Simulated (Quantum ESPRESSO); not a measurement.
**How RbCdF3 (Pm-3m) screens a charge (Quantum ESPRESSO)**

Aim: the relaxed cell of RbCdF3 (Pm-3m) and its electronic and static dielectric tensors, which screen a charged defect from its periodic copies.

Main program and level: Quantum ESPRESSO 7.5; Quantum ESPRESSO plane-wave DFT, PBEsol, GBRV 1.5 PBEsol potentials.

### 1. Set-up

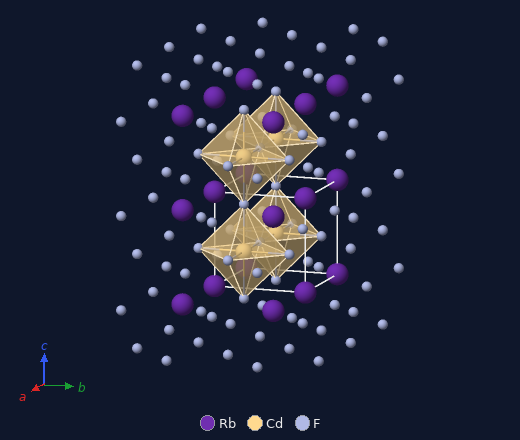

Start, viewed slightly off an axis; rubidium purple, cadmium orange, fluorine light blue. 2×1×2 cells are drawn. Some periodic images of atoms are drawn too.

### 2. Relaxing cell and atoms

Linear response needs a structure at rest, so cell and atoms are relaxed first, and a last SCF run takes the basis of the final cell.

pw.in reads:

```
&CONTROL
  calculation = 'vc-relax'
  prefix = 'pwscf'
  outdir = './tmp'
  pseudo_dir = './pseudo'
  tprnfor = .true.
  tstress = .true.
  disk_io = 'low'
  nstep = 70
  forc_conv_thr = 0.00019
  etot_conv_thr = 0.0001
/
&SYSTEM
  ibrav = 0
  nat = 5
  ntyp = 3
  ecutwfc = 40
  ecutrho = 324
  nbnd = 25
  occupations = 'fixed'
/
&ELECTRONS
  conv_thr = 5d-09
  electron_maxstep = 100
  mixing_beta = 0.5
/
&IONS
  ion_dynamics = 'bfgs'
/
&CELL
  press_conv_thr = 0.3
/
ATOMIC_SPECIES
Rb    85.4678 rb_pbesol_v1.uspp.F.UPF
Cd   112.4140 cd_pbesol_v1.uspp.F.UPF
F     18.9984 f_pbesol_v1.4.uspp.F.UPF
CELL_PARAMETERS angstrom
   4.4249807000    0.0000000000    0.0000000000
   0.0000000000    4.4249807000    0.0000000000
   0.0000000000    0.0000000000    4.4249807000
ATOMIC_POSITIONS crystal
Rb     0.0000000000    0.0000000000    0.0000000000
Cd     0.5000000000    0.5000000000    0.5000000000
F      0.0000000000    0.5000000000    0.5000000000
F      0.5000000000    0.0000000000    0.5000000000
F      0.5000000000    0.5000000000    0.0000000000
K_POINTS automatic
6 6 6 0 0 0
```

Started as:

```
$ OMP_NUM_THREADS=1 mpirun -n 4 pw.x -nk 4 -in pw.in > pw.out
```

Log:

```text
[shortened: banners, details of potentials and solvers, and blank lines are left out]
     Message from routine setup:
     using ibrav=0 with symmetry is DISCOURAGED, use correct ibrav instead
     K-points division:     npool     =       4
     G-vector sticks info
     bravais-lattice index     =            0
     lattice parameter (alat)  =       8.3620  a.u.
     unit-cell volume          =     584.6968 (a.u.)^3
     number of atoms/cell      =            5
     number of atomic types    =            3
     number of electrons       =        42.00
     number of Kohn-Sham states=           25
     kinetic-energy cutoff     =      40.0000  Ry
     charge density cutoff     =     324.0000  Ry
     scf convergence threshold =      5.0E-09
     mixing beta               =       0.5000
     number of iterations used =            8  plain     mixing
     energy convergence thresh.=      1.0E-04
     force convergence thresh. =      1.9E-04
     press convergence thresh. =      3.0E-01
     Exchange-correlation= SLA  PW   PSX  PSC
                           (   1   4  10   8   0   0   0)
     nstep                     =           70
     crystal axes: (cart. coord. in units of alat)
               a(1) = (   1.000000   0.000000   0.000000 )
               a(2) = (   0.000000   1.000000   0.000000 )
               a(3) = (   0.000000   0.000000   1.000000 )
     PseudoPot. # 1 for Rb read from file:
     rb_pbesol_v1.uspp.F.UPF
     Pseudo is Ultrasoft + core correction, Zval =  9.0
[...]
PseudoPot. # 2 for Cd read from file:
     cd_pbesol_v1.uspp.F.UPF
     Pseudo is Ultrasoft + core correction, Zval = 12.0
[...]
PseudoPot. # 3 for F  read from file:
     f_pbesol_v1.4.uspp.F.UPF
     Pseudo is Ultrasoft, Zval =  7.0
     atomic species   valence    mass     pseudopotential
     Rb                9.00    85.46780     Rb( 1.00)
     Cd               12.00   112.41400     Cd( 1.00)
     F                 7.00    18.99840     F ( 1.00)
     48 Sym. Ops., with inversion, found
     site n.     atom                  positions (alat units)
         1        Rb     tau(   1) = (   0.0000000   0.0000000   0.0000000  )
         2        Cd     tau(   2) = (   0.5000000   0.5000000   0.5000000  )
[...]
number of k points=    20
                       cart. coord. in units 2pi/alat
        k(    1) = (   0.0000000   0.0000000   0.0000000), wk =   0.0092593
        k(    2) = (   0.0000000   0.0000000   0.1666667), wk =   0.0555556
[...]
Dense  grid:    57555 G-vectors     FFT dimensions: (  48,  48,  48)
     Smooth grid:    20005 G-vectors     FFT dimensions: (  36,  36,  36)
     Check: negative core charge=   -0.000001
     starting charge      40.9942, renormalised to      42.0000
     Self-consistent Calculation
     iteration #  1     ecut=    40.00 Ry     beta= 0.50
     total energy              =    -313.52214852 Ry
     estimated scf accuracy    <       0.16293109 Ry
     iteration #  2     ecut=    40.00 Ry     beta= 0.50
[...]
total energy              =    -313.55896269 Ry
     estimated scf accuracy    <       0.00000018 Ry
     iteration #  8     ecut=    40.00 Ry     beta= 0.50
[...]
k = 0.0000 0.0000 0.0000 (  2517 PWs)   bands (ev):
   -20.2538 -17.0895 -16.8139 -16.8139  -4.3467  -4.3467  -4.3467  -1.4479
    -1.4479  -1.4479  -1.0245  -1.0245   0.3376   0.3376   0.3376   1.8808
[...]
k = 0.0000 0.0000 0.1667 (  2489 PWs)   bands (ev):
   -20.2485 -17.0736 -16.8196 -16.8132  -4.3585  -4.3361  -4.3361  -1.5997
    -1.4901  -1.4901  -1.4469  -1.0241   0.3555   0.3555   0.8273   1.8448
[...]
[... the bands of further k-points are left out ...]
     highest occupied, lowest unoccupied level (ev):     3.6030    6.5783
!    total energy              =    -313.55896273 Ry
     estimated scf accuracy    <          3.5E-09 Ry
[...]
convergence has been achieved in   8 iterations
     Forces acting on atoms (cartesian axes, Ry/au):
     atom    1 type  1   force =     0.00000000    0.00000000    0.00000000
     atom    2 type  2   force =     0.00000000    0.00000000    0.00000000
[...]
Total force =     0.000000     Total SCF correction =     0.000000
          total   stress  (Ry/bohr**3)                   (kbar)     P=       -6.18
  -0.00004199   0.00000000   0.00000000           -6.18        0.00        0.00
   0.00000000  -0.00004199   0.00000000            0.00       -6.18        0.00
[...]
number of scf cycles    =   1
     number of bfgs steps    =   0
     enthalpy           new  =    -313.5589627339 Ry
     new trust radius        =       0.0050772083 bohr
[...]
new unit-cell volume =    582.85723 a.u.^3 (    86.37053 Ang^3 )
[...]
CELL_PARAMETERS (angstrom)
   4.420335109   0.000000000   0.000000000
   0.000000000   4.420335109   0.000000000
[...]
ATOMIC_POSITIONS (crystal)
Rb               0.0000000000        0.0000000000        0.0000000000
Cd               0.5000000000        0.5000000000        0.5000000000
[...]
Self-consistent Calculation
[...]
k = 0.0000 0.0000 0.0000 (  2517 PWs)   bands (ev):
[...]
k = 0.0000 0.0000 0.1671 (  2489 PWs)   bands (ev):
[...]
[... the bands of further k-points are left out ...]
     highest occupied, lowest unoccupied level (ev):     3.7165    6.6981
!    total energy              =    -313.55907125 Ry
[...]
convergence has been achieved in   6 iterations
     Forces acting on atoms (cartesian axes, Ry/au):
[...]
Total force =     0.000000     Total SCF correction =     0.000000
          total   stress  (Ry/bohr**3)                   (kbar)     P=       -0.83
[...]
number of scf cycles    =   3
     number of bfgs steps    =   2
     enthalpy           old  =    -313.5590259022 Ry
     enthalpy           new  =    -313.5590712480 Ry
     CASE: enthalpy          _new < enthalpy          _old
     new trust radius        =       0.0019859718 bohr
[...]
new unit-cell volume =    579.38786 a.u.^3 (    85.85642 Ang^3 )
[...]
CELL_PARAMETERS (angstrom)
[...]
ATOMIC_POSITIONS (crystal)
[...]
Self-consistent Calculation
[...]
End of self-consistent calculation
          k = 0.0000 0.0000 0.0000 (  2517 PWs)   bands (ev):
   -20.1517 -17.0261 -16.7456 -16.7456  -4.2467  -4.2467  -4.2467  -1.3324
    -1.3324  -1.3324  -0.8970  -0.8970   0.4020   0.4020   0.4020   1.9539
[...]
12.6148
          k = 0.0000 0.0000 0.1672 (  2485 PWs)   bands (ev):
   -20.1460 -17.0101 -16.7513 -16.7448  -4.2583  -4.2356  -4.2356  -1.4987
    -1.3766  -1.3766  -1.3314  -0.8967   0.4197   0.4197   0.9136   1.9170
[...]
12.7583
     [... the bands of further k-points are left out ...]
     highest occupied, lowest unoccupied level (ev):     3.7346    6.7170
!    total energy              =    -313.55893083 Ry
[...]
The total energy is the sum of the following terms:
     one-electron contribution =    -123.89668743 Ry
     hartree contribution      =      90.34855417 Ry
     xc contribution           =     -79.86997449 Ry
     ewald contribution        =    -200.14082308 Ry
     convergence has been achieved in  10 iterations
     Forces acting on atoms (cartesian axes, Ry/au):
     atom    1 type  1   force =     0.00000000    0.00000000    0.00000000
     atom    2 type  2   force =     0.00000000    0.00000000    0.00000000
[...]
Total force =     0.000000     Total SCF correction =     0.000000
          total   stress  (Ry/bohr**3)                   (kbar)     P=       -0.46
  -0.00000312   0.00000000   0.00000000           -0.46        0.00        0.00
   0.00000000  -0.00000312   0.00000000            0.00       -0.46        0.00
[...]
JOB DONE.
```

Run time: 57 s. Hardware: 4 MPI ranks of Intel Xeon Platinum 8259CL at 2.50GHz (Skylake/Cascade Lake), shared host; peak memory 0.54 GiB.

The volume goes from 86.64 to 85.86 Å³, a change of -0.9 %.

### 3. Response to a field and to displacements

After an SCF run on the relaxed cell, ph.x solves the response to a uniform field (electronic tensor, Born charges) and to each displacement at the zone centre; dynmat.x imposes the sum rule and adds the polar modes' share, which gives the static tensor.

pw.in, as its differences from that of step 2:

```diff
@@ -1,3 +1,3 @@
 &CONTROL
-  calculation = 'vc-relax'
+  calculation = 'scf'
   prefix = 'pwscf'
@@ -6,7 +6,3 @@
   tprnfor = .true.
-  tstress = .true.
   disk_io = 'low'
-  nstep = 70
-  forc_conv_thr = 0.00019
-  etot_conv_thr = 0.0001
 /
@@ -26,8 +22,2 @@
 /
-&IONS
-  ion_dynamics = 'bfgs'
-/
-&CELL
-  press_conv_thr = 0.3
-/
 ATOMIC_SPECIES
@@ -37,5 +27,5 @@
 CELL_PARAMETERS angstrom
-   4.4249807000    0.0000000000    0.0000000000
-   0.0000000000    4.4249807000    0.0000000000
-   0.0000000000    0.0000000000    4.4249807000
+   4.4115471896    0.0000000000    0.0000000000
+   0.0000000000    4.4115471896    0.0000000000
+   0.0000000000    0.0000000000    4.4115471896
 ATOMIC_POSITIONS crystal
```

ph.in reads:

```
dielectric tensors
&INPUTPH
  prefix = 'pwscf'
  outdir = './tmp'
  tr2_ph = 1d-15
  epsil = .true.
  trans = .true.
  fildyn = 'dyn'
  alpha_mix(1) = 0.5
/
0.0 0.0 0.0
```

dynmat.in reads:

```
&INPUT
  fildyn = 'dyn'
  asr = 'crystal'
  lperm = .true.
/
```

Started as:

```
$ OMP_NUM_THREADS=1 mpirun -n 4 pw.x -nk 4 -in pw.in > pw.out
$ OMP_NUM_THREADS=1 mpirun -n 4 ph.x -nk 4 -in ph.in > ph.out
$ OMP_NUM_THREADS=1 dynmat.x -in dynmat.in > dynmat.out
```

Log:

```text
[shortened: banners, details of potentials and solvers, and blank lines are left out]
[banner, memory and clock lines left out]
     ./tmp/pwscf.save/
     IMPORTANT: XC functional enforced from input :
     Exchange-correlation= PBESOL
                           (   1   4  10   8   0   0   0)
     Any further DFT definition will be discarded
     Please, verify this is what you really want
     G-vector sticks info
     Check: negative core charge=   -0.000001
     Number and degeneracy of irreps per q-point
       N         xq(1)         xq(2)         xq(3)   N irreps
       1   0.000000000   0.000000000   0.000000000       5
        3   3   3   3   3
     Calculation of q =    0.0000000   0.0000000   0.0000000
     dielectric tensors
     bravais-lattice index     =            0
     lattice parameter (alat)  =       8.3366  a.u.
     unit-cell volume          =     579.3879 (a.u.)^3
     number of atoms/cell      =            5
     number of atomic types    =            3
     kinetic-energy cut-off    =      40.0000  Ry
     charge density cut-off    =     324.0000  Ry
     convergence threshold     =      1.0E-15
     beta                      =       0.5000
     number of iterations used =            4
     Exchange-correlation= PBESOL
                           (   1   4  10   8   0   0   0)
     crystal axes: (cart. coord. in units of alat)
               a(1) = (  1.0000  0.0000  0.0000 )
               a(2) = (  0.0000  1.0000  0.0000 )
               a(3) = (  0.0000  0.0000  1.0000 )
     Atoms inside the unit cell:
     site n.  atom      mass           positions (alat units)
        1  Rb     85.4678   tau(    1) = (    0.00000    0.00000    0.00000  )
        2  Cd    112.4140   tau(    2) = (    0.50000    0.50000    0.50000  )
        3  F      18.9984   tau(    3) = (    0.00000    0.50000    0.50000  )
        4  F      18.9984   tau(    4) = (    0.50000    0.00000    0.50000  )
        5  F      18.9984   tau(    5) = (    0.50000    0.50000    0.00000  )
     Computing dynamical matrix for
                    q = (   0.0000000   0.0000000   0.0000000 )
     49 Sym.Ops. (with q -> -q+G )
     G cutoff =  570.3808  (  57243 G-vectors)     FFT grid: ( 48, 48, 48)
     G cutoff =  281.6695  (  19837 G-vectors)  smooth grid: ( 36, 36, 36)
     number of k points=    20
                       cart. coord. in units 2pi/alat
        k(    1) = (   0.0000000   0.0000000   0.0000000), wk =   0.0092593
[... left out ...]
     PseudoPot. # 1 for Rb read from file:
     rb_pbesol_v1.uspp.F.UPF
     Pseudo is Ultrasoft + core correction, Zval =  9.0
[...]
PseudoPot. # 2 for Cd read from file:
     cd_pbesol_v1.uspp.F.UPF
     Pseudo is Ultrasoft + core correction, Zval = 12.0
[...]
PseudoPot. # 3 for F  read from file:
     f_pbesol_v1.4.uspp.F.UPF
     Pseudo is Ultrasoft, Zval =  7.0
     Mode symmetry, O_h (m-3m)  point group:
     Electric field:
     Dielectric constant
     Born effective charges as d Force / d E
     Atomic displacements:
     There are    5 irreducible representations
     Representation     1      3 modes -  To be done
     Representation     2      3 modes -  To be done
[... left out ...]
           atom    3  F     Mean Z*:       -1.19632
      Ex  (       -1.76128        0.00000        0.00000 )
      Ey  (        0.00000       -0.91384        0.00000 )
      Ez  (        0.00000        0.00000       -0.91384 )
           atom    4  F     Mean Z*:       -1.19632
      Ex  (       -0.91384        0.00000        0.00000 )
      Ey  (        0.00000       -1.76128        0.00000 )
      Ez  (        0.00000        0.00000       -0.91384 )
           atom    5  F     Mean Z*:       -1.19632
      Ex  (       -0.91384        0.00000        0.00000 )
      Ey  (        0.00000       -0.91384        0.00000 )
      Ez  (        0.00000        0.00000       -1.76128 )
          Effective charges Sum: Mean:        0.02040
              0.02040        0.00000        0.00000
[... left out ...]
          Effective charges (d Force / dE) in cartesian axis with asr applied:
           atom    1  Rb    Mean Z*:        1.23432
      E*x (        1.23432        0.00000        0.00000 )
      E*y (        0.00000        1.23432        0.00000 )
      E*z (        0.00000        0.00000        1.23432 )
           atom    2  Cd    Mean Z*:        2.36688
      E*x (        2.36688        0.00000        0.00000 )
      E*y (        0.00000        2.36688        0.00000 )
      E*z (        0.00000        0.00000        2.36688 )
           atom    3  F     Mean Z*:       -1.20040
      E*x (       -1.76536        0.00000        0.00000 )
      E*y (        0.00000       -0.91792        0.00000 )
      E*z (        0.00000        0.00000       -0.91792 )
           atom    4  F     Mean Z*:       -1.20040
      E*x (       -0.91792        0.00000        0.00000 )
      E*y (        0.00000       -1.76536        0.00000 )
      E*z (        0.00000        0.00000       -0.91792 )
           atom    5  F     Mean Z*:       -1.20040
      E*x (       -0.91792        0.00000        0.00000 )
      E*y (        0.00000       -0.91792        0.00000 )
      E*z (        0.00000        0.00000       -1.76536 )
     Representation #   1 modes #   1   2   3
     Self-consistent Calculation
[... left out ...]
     Self-consistent Calculation
[... left out ...]
          Dielectric constant in cartesian axis
          (       2.474509672       0.000000000       0.000000000 )
          (       0.000000000       2.474509672       0.000000000 )
          (       0.000000000       0.000000000       2.474509672 )
[... left out ...]
     freq (    1) =      -0.312753 [THz] =     -10.432323 [cm-1]
     freq (    2) =      -0.312753 [THz] =     -10.432323 [cm-1]
     freq (    3) =      -0.312753 [THz] =     -10.432323 [cm-1]
     freq (    4) =       1.627508 [THz] =      54.287838 [cm-1]
     freq (    5) =       1.627508 [THz] =      54.287838 [cm-1]
     freq (    6) =       1.627508 [THz] =      54.287838 [cm-1]
     freq (    7) =       2.090639 [THz] =      69.736200 [cm-1]
     freq (    8) =       2.090639 [THz] =      69.736200 [cm-1]
     freq (    9) =       2.090639 [THz] =      69.736200 [cm-1]
     freq (   10) =       3.629598 [THz] =     121.070356 [cm-1]
     freq (   11) =       3.629598 [THz] =     121.070356 [cm-1]
     freq (   12) =       3.629598 [THz] =     121.070356 [cm-1]
     freq (   13) =      12.441725 [THz] =     415.011291 [cm-1]
     freq (   14) =      12.441725 [THz] =     415.011291 [cm-1]
     freq (   15) =      12.441725 [THz] =     415.011291 [cm-1]
[... left out ...]
     freq (   1-   3) =        -10.4  [cm-1]   --> T_1u G_15  G_4- I
     freq (   4-   6) =         54.3  [cm-1]   --> T_1u G_15  G_4- I
     freq (   7-   9) =         69.7  [cm-1]   --> T_2u G_25  G_5-
     freq (  10-  12) =        121.1  [cm-1]   --> T_1u G_15  G_4- I
     freq (  13-  15) =        415.0  [cm-1]   --> T_1u G_15  G_4- I
```

Run time: 7.9 min. Hardware: 4 MPI ranks; peak memory 0.57 GiB.

dynmat.x ends with

```
# mode   [cm-1]    [THz]      IR
    1     -0.00   -0.0000    0.0000
    2      0.00    0.0000    0.0000
    3      0.00    0.0000    0.0000
    4     54.97    1.6480    1.3768
    5     54.97    1.6480    1.3768
    6     54.97    1.6480    1.3768
    7     69.74    2.0906    0.0000
    8     69.74    2.0906    0.0000
    9     69.74    2.0906    0.0000
   10    121.31    3.6369    2.0465
   11    121.31    3.6369    2.0465
   12    121.31    3.6369    2.0465
   13    415.23   12.4483    3.9686
   14    415.23   12.4483    3.9686
   15    415.23   12.4483    3.9686

Electronic dielectric permittivity tensor (relative, adimensional)
         2.474510    0.000000    0.000000
         0.000000    2.474510    0.000000
         0.000000    0.000000    2.474510

 ... with zone-center polar mode contributions
        17.819165   -0.000000    0.000000
        -0.000000   17.819165    0.000000
         0.000000    0.000000   17.819165
```

Electronic dielectric tensor:

```
2.47 0.00 0.00
0.00 2.47 0.00
0.00 0.00 2.47
```

Static dielectric tensor:

```
17.82  0.00  0.00
 0.00 17.82  0.00
 0.00  0.00 17.82
```

Optical modes at the zone centre without the long-range field (cm⁻¹): 55, 55, 55, 70, 70, 70, 121, 121, 121, 415, 415, 415.

### 4. Summary of results

| Quantity | Value |
| --- | --- |
| electronic dielectric constant, mean | 2.47 |
| static dielectric constant, mean | 17.82 |
| lowest optical mode | 55 cm⁻¹ |
| highest optical mode without the long-range field | 415 cm⁻¹ |

What this shows: The electrons alone screen by 2.47 on average and the ions raise this to 17.82, so the ions give 86 % of the static constant. All optical modes are real, so the cell is stable against zone-centre distortions; other wavevectors weren't tested. Before the sum rule the lowest modes stood at -10 cm⁻¹, a measure of the numerical error of soft modes. A semilocal functional tends to give too large an electronic constant, the mesh wasn't converged for it, and all is harmonic and at 0 K.

[Logs are printed without paths, hosts, clocks, repeated set-up lines and the standing remarks that a program may print on its own settings, such as how far it seeks lower states.]

[Hosts, paths, dates, database ids (printed as entryN), source tags and the programs' standing remarks are cut or masked in the printed files.]
